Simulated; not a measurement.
# Relaxation around La on the Si site in SiO₂

La on the Si site in SiO₂, a crystal with space group P3₁21: neutral, in a supercell of 72 atoms whose total spin moment was set to 1 μB. The atoms were relaxed with r²SCAN.

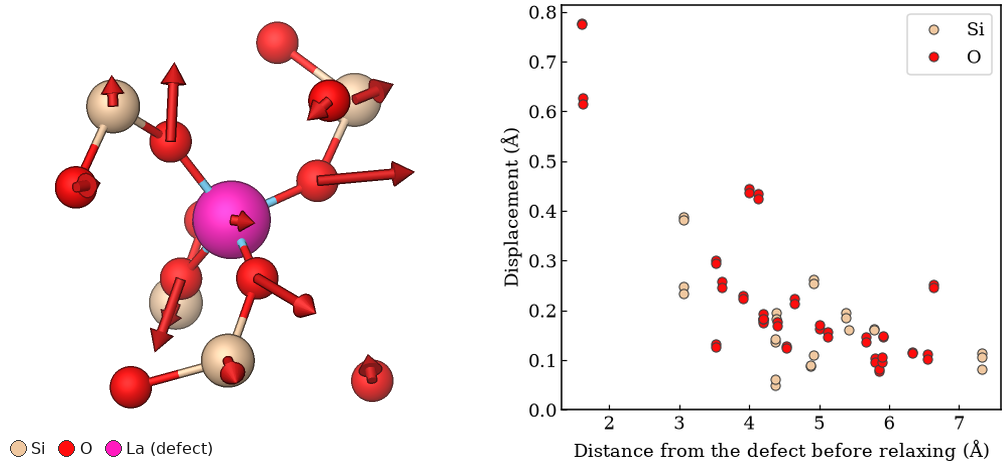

Left: the surroundings of the defect before relaxing, with arrows 2 times as long as the displacements. Right: how far each other atom moves.

The nearest neighbours of the La atom are four O. Their distance from it grows from 1.61 to 2.21 Å on average. La itself leaves the site's centre by 0.20 Å. The largest displacement of another atom is 0.78 Å; beyond 4.9 Å, half the shortest distance between a defect and its periodic image, no atom moves by more than 0.26 Å.

Run time: 8.5 min on 4 threads of Arm Neoverse V1, shared host (relaxation of atoms, r2SCAN, spin-polarised, LaSi23O48, 72 atoms, k-mesh 1×1×1, cutoff 500 eV).
